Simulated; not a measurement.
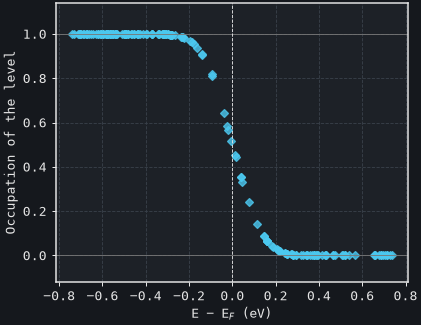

Occupations of the one-electron levels of the k mesh against their energy, from a run on Mn3PdN, space group Pm-3m, 5 atoms in the cell, with the program.

Q: Name the smearing function and its width.

A: Gaussian smearing with a width of 0.15 eV. The occupations stay between 0 and 1 and die off fast, as an error function; the slope at the Fermi level is 1/(√π × width).

Timing: the run behind this (5 atoms in its input) took 8.8 s of wall time on one thread of Intel Xeon 6975P-C (Granite Rapids). The host was shared, so the time is rough. The program was a development build.
